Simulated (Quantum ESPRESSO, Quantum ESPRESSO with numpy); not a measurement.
# RbH: band edges, effective masses and transport, part 5 of 5

Wanted: the gap, valleys, effective masses and constant-relaxation-time transport of RbH.

Quantum ESPRESSO 7.5; DFT LDA, scalar-relativistic, plane waves, PseudoDojo norm-conserving pseudopotentials.

So far. Step 6 (Bands along a path): The path shows a direct gap of 2.43 eV (valence top at L, conduction bottom at L). Step 7 (Effective masses): The refined gap is 2.426 eV, within a few meV of the value on the ground-state mesh.

The database entry behind the starting cell differs from later determinations by our own check (0.1 to 0.3 % short, probably kX units), so it need not match the best structure at ambient conditions.

### 8. Boltzmann transport at constant relaxation time

The bands are interpolated by star functions and summed on a fine mesh. With rigid bands and one relaxation time τ, the Seebeck coefficient is free of τ and the conductivities scale with it.

This step: DFT LDA, scalar-relativistic, plane waves, PseudoDojo norm-conserving pseudopotentials (Quantum ESPRESSO with numpy post-processing).

This step gave:

| Item | Value |
| --- | --- |
| hole density-of-states mass at 300 K | 2.3 m_e, all valleys |
| electron density-of-states mass at 300 K | 1.16 m_e, all valleys; rough where light |
| gap used | 2.426 eV |

Rigid bands, constant relaxation time; rows that the mesh does not resolve are left out; x, y and z agree. Transport, by row, the first 40 of 48 rows:

```tsv
T (K)	doping (cm^-3, + holes)	mu - E_VBM (eV)	S x (uV/K)	sigma/tau x (1/(Ω m s))	kappa_e/tau x (W/(m K s))	S² sigma/tau x (W/(m K² s))	R_H, B along z (cm³/C)	Lorenz number (1e-8 V²/K²)	conductivity mass (m_e)	minority/majority carriers	mean S with tau ~ 1/DOS (uV/K)
300	-1.00e21	2.72	-35.9	5.62e19	4.01e14	7.23e10	-0.00593	2.38	0.501	1.80e-47	-19.8
300	-3.00e20	2.559	-75.7	1.81e19	1.21e14	1.04e11	-0.0197	2.23	0.466	3.00e-44	-49.7
300	-1.00e20	2.483	-137.6	6.22e18	3.81e13	1.18e11	-0.0589	2.04	0.453	1.70e-42	-101.7
300	-3.00e19	2.433	-226	1.89e18	1.09e13	9.66e10	-0.196	1.92	0.447	3.90e-41	-183.6
300	-1.00e19	2.399	-315.8	6.33e17	3.55e12	6.31e10	-0.587	1.87	0.445	4.40e-40	-270.6
300	-3.00e18	2.366	-417.8	1.90e17	1.06e12	3.32e10	-1.95	1.85	0.445	5.20e-39	-371.4
300	-1.00e18	2.337	-511.9	6.34e16	3.51e11	1.66e10	-5.86	1.85	0.444	4.80e-38	-465.2
300	-1.00e17	2.277	-710.1	6.34e15	3.51e10	3.20e9	-58.6	1.84	0.444	4.90e-36	-663.3
300	1.00e17	0.1751	796.8	3.65e15	2.00e10	2.32e9	47.8	1.83	0.773	4.90e-36	744.1
300	1.00e18	0.1154	598.5	3.65e16	2.00e11	1.31e10	4.78	1.83	0.773	4.80e-38	545.8
300	3.00e18	0.0868	504	1.09e17	6.00e11	2.78e10	1.59	1.83	0.773	5.30e-39	451.5
300	1.00e19	0.055	401	3.64e17	2.00e12	5.85e10	0.478	1.83	0.774	4.70e-40	348.8
300	3.00e19	0.0246	308.3	1.09e18	6.05e12	1.03e11	0.159	1.85	0.777	4.80e-41	257
300	1.00e20	-0.0133	211.2	3.57e18	2.05e13	1.59e11	0.0478	1.91	0.789	3.30e-42	162.5
300	3.00e20	-0.0596	133	1.03e19	6.31e13	1.83e11	0.0159	2.04	0.818	1.90e-43	89.3
300	1.00e21	-0.1418	70.5	3.10e19	2.08e14	1.54e11	0.0047	2.24	0.91	2.30e-45	33.8
600	-1.00e21	2.712	-70.4	5.56e19	7.47e14	2.75e11	-0.00594	2.24	0.507	4.50e-24	-41.5
600	-3.00e20	2.542	-135.2	1.78e19	2.17e14	3.24e11	-0.0197	2.04	0.476	4.00e-22	-96.8
600	-1.00e20	2.45	-214.6	6.05e18	6.95e13	2.79e11	-0.0591	1.91	0.466	7.20e-21	-170.6
600	-3.00e19	2.374	-312.4	1.83e18	2.04e13	1.79e11	-0.197	1.86	0.462	1.00e-19	-265.6
600	-1.00e19	2.313	-405.3	6.12e17	6.76e12	1.01e11	-0.59	1.84	0.46	1.00e-18	-357.5
600	-3.00e18	2.25	-508.4	1.84e17	2.02e12	4.75e10	-1.97	1.83	0.46	1.10e-17	-460.3
600	-1.00e18	2.193	-602.9	6.13e16	6.74e11	2.23e10	-5.9	1.83	0.46	1.00e-16	-554.7
600	-1.00e17	2.073	-801.2	6.13e15	6.73e10	3.93e9	-59	1.83	0.46	1.00e-14	-752.9
600	1.00e17	0.4087	893.3	3.25e15	3.53e10	2.59e9	47.9	1.81	0.867	1.00e-14	832.3
600	1.00e18	0.2896	694.9	3.25e16	3.53e11	1.57e10	4.79	1.81	0.867	1.00e-16	633.9
600	3.00e18	0.2327	600.3	9.75e16	1.06e12	3.51e10	1.6	1.81	0.867	1.20e-17	539.3
600	1.00e19	0.17	496.8	3.25e17	3.53e12	8.01e10	0.479	1.81	0.868	1.00e-18	435.9
600	3.00e19	0.112	402.9	9.71e17	1.06e13	1.58e11	0.16	1.82	0.87	1.10e-19	342.1
600	1.00e20	0.0455	301.7	3.20e18	3.54e13	2.92e11	0.0478	1.84	0.879	9.30e-21	241.4
600	3.00e20	-0.0228	214.1	9.36e18	1.06e14	4.29e11	0.0159	1.9	0.904	8.20e-22	154.7
600	1.00e21	-0.1203	131.3	2.86e19	3.49e14	4.94e11	0.00469	2.03	0.984	3.70e-23	72.9
900	-1.00e21	2.698	-101.2	5.46e19	1.04e15	5.60e11	-0.00596	2.12	0.516	4.30e-16	-63.6
900	-3.00e20	2.514	-179	1.73e19	3.03e14	5.55e11	-0.0198	1.95	0.488	1.60e-14	-134.3
900	-1.00e20	2.399	-264.7	5.88e18	9.88e13	4.12e11	-0.0593	1.87	0.48	2.10e-13	-216.6
900	-3.00e19	2.295	-365	1.78e18	2.93e13	2.36e11	-0.198	1.84	0.476	2.60e-12	-315.5
900	-1.00e19	2.207	-458.7	5.93e17	9.75e12	1.25e11	-0.593	1.83	0.475	2.40e-11	-408.7
900	-3.00e18	2.112	-562.1	1.78e17	2.92e12	5.62e10	-1.98	1.82	0.475	2.80e-10	-511.9
900	-1.00e18	2.027	-656.7	5.93e16	9.73e11	2.56e10	-5.93	1.82	0.475	2.50e-9	-606.4
900	-1.00e17	1.848	-855	5.93e15	9.73e10	4.34e9	-59.3	1.82	0.475	2.50e-7	-804.8
```

Mean of the diagonal. Table of Seebeck coefficient by p-type doping:

```tsv
p-type doping (cm^-3)	300 K (μV/K)	600 K (μV/K)	900 K (μV/K)
1.0e17	797	893	954
1.0e18	598	695	755
3.0e18	504	600	660
1.0e19	401	497	557
3.0e19	308	403	463
1.0e20	211	302	360
3.0e20	133	214	270
1.0e21	70.5	131	179
```

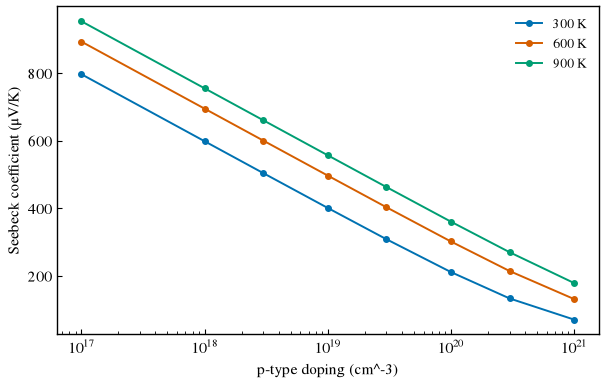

Seebeck coefficient against p-type doping.

The density of states has structure finer than the step of the table below, so its rows give means over 0.5 eV, whole bins alone (the curve runs from -1.5 to 3.92 eV). Peaks (eV: height): -0.62: 2.68, 3.74: 1.22.

The density of states by energy, zero at the valence-band maximum; means over each step:

```tsv
energy (eV)	density of states (states/eV/cell)
-1.0	1.20
-0.5	2.11
0.0	0.246
0.5	0
1.0	0
1.5	0
2.0	0
2.5	0.112
3.0	0.430
3.5	0.870
```

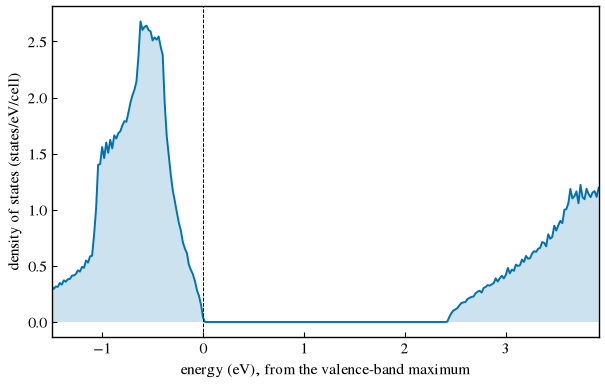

Density of states, plotted against energy.

Settings: bands on 20×20×20 points, 1607 star functions (5 a point), sums on 120×120×120; no shift of the gap.

The thermal density-of-states mass of electrons, 1.2 mₑ, agrees with 1.1 mₑ from the curvature and the valley count.

### 9. Summary of results

```
gap                                                      : 2.426 eV, direct
valence-band maximum                                     : L
conduction-band minimum                                  : L
electron masses (mₑ)                                     : 0.286, 0.573, 0.573
electron valleys                                         : 4
hole masses (mₑ)                                         : 0.352, 1.35, 1.35
hole valleys                                             : 4
Seebeck coefficient at 300 K, n-type 1e19 cm⁻³ (x, y, z) : -316, -316, -316 µV/K
Seebeck coefficient at 300 K, p-type 1e19 cm⁻³ (x, y, z) : 401, 401, 401 µV/K
```

In words: RbH has a direct gap of 2.43 eV at this level, from L to L, with conductivity masses of 0.43 mₑ (from the curvature) for electrons and 0.69 mₑ for holes. The conduction valley is anisotropic: its heaviest mass is 2.0 times its lightest. At 1e20 cm⁻³ and 300 K the power factor over τ is larger for holes, by a factor of 1.3; equal relaxation times are assumed, which favours heavy bands. Between 1e17 and 1e18 cm⁻³ the Seebeck coefficient of holes falls by 198 µV/K, the (k/e) ln 10 = 198 µV/K a decade of a non-degenerate gas. Semilocal functionals usually give gaps that are too small, and light masses that are too light along with them. Spin–orbit coupling is left out, which can shift and split bands of the heavier elements.

Measured cost of this study's runs, whether or not they are used above (Quantum ESPRESSO's pw.x, LDA, RbH, 2 atoms, cutoff 74 Ry), all on 4 MPI ranks of Arm Neoverse V1, shared host:

| run | k-mesh | dense mesh | runs | wall time |
| --- | --- | --- | --- | --- |
| SCF | 6×6×6 | – | 2 | 2.6 to 3.1 s each |
| cell relaxation | 6×6×6 | – | 1 | 20 s |
| states at fixed density | 20×20×20 | 20×20×20 | 1 | 41 s |
| bands at fixed density | – | – | 2 | 9.2 to 18 s each |

Each time is that of one step. Some steps read the files of earlier runs, which need not all be listed here.

[Launcher and loader lines and one remark on files are left out of these logs.]

[Logs are printed without paths, hosts, clocks, repeated set-up lines and the standing remarks that a program may print on its own settings, such as how far it seeks lower states.]

[Hosts, paths, dates, database ids (printed as entryN), source tags and the programs' standing remarks are cut or masked in the printed files.]
